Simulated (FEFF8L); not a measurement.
# Fine structure above the Fe K edge of LaFe₄P₁₂ at several temperatures

LaFe₄P₁₂, cubic, space group Im3̄ (No. 204); a = 7.832 Å. The EXAFS of the Fe atoms was computed with FEFF from the structure: scattering paths within 5.5 Å, amplitude factor 1. Left: the oscillations, weighted by k². Right: the size of their Fourier transform over k from 3 to 14.5 1/Å. The nearest neighbours are six P at 2.26 Å, two La at 3.39 Å, 12 P at 3.75 to 3.79 Å and six Fe at 3.92 Å.

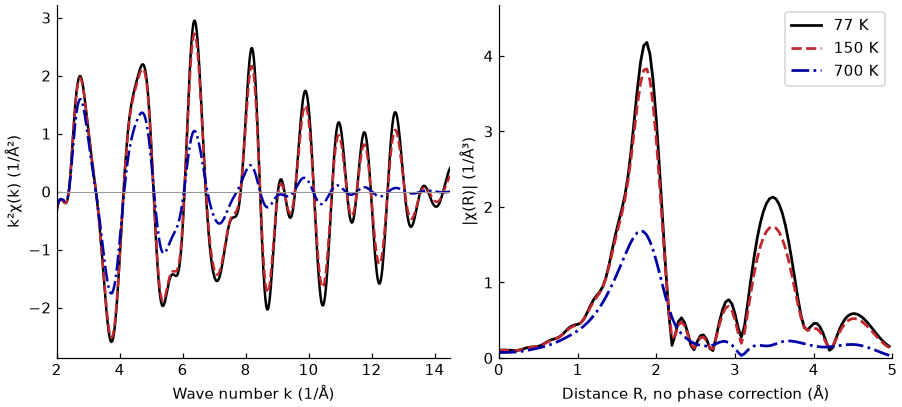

From 77 to 700 K the oscillations between 8 and 12 1/Å shrink to 15 % of their size, and the transform's peak at 1.87 Å, the highest at 77 K, to 40 %. The thermal motion of the atoms smears the distances, which damps the signal more the larger k is. Its size comes from a correlated Debye model with an assumed Debye temperature of 450 K, not from measured or computed vibrations. One Debye temperature serves for all pairs, so stiff bonds are damped too much and soft ones too little. One structure serves for all temperatures, so expansion and phase changes aren't included.

Run times and hardware (FEFF8L, LaFe4P12, core hole full), all on 1 thread of AMD EPYC 7R43 (Zen 3), shared host:

| run | runs | wall time |
| --- | --- | --- |
| EXAFS paths | 1 | 50 s |
| EXAFS from stored paths | 2 | 0.14 s each |

Each time is that of one step. Some steps read the files of earlier runs, which need not all be listed here.
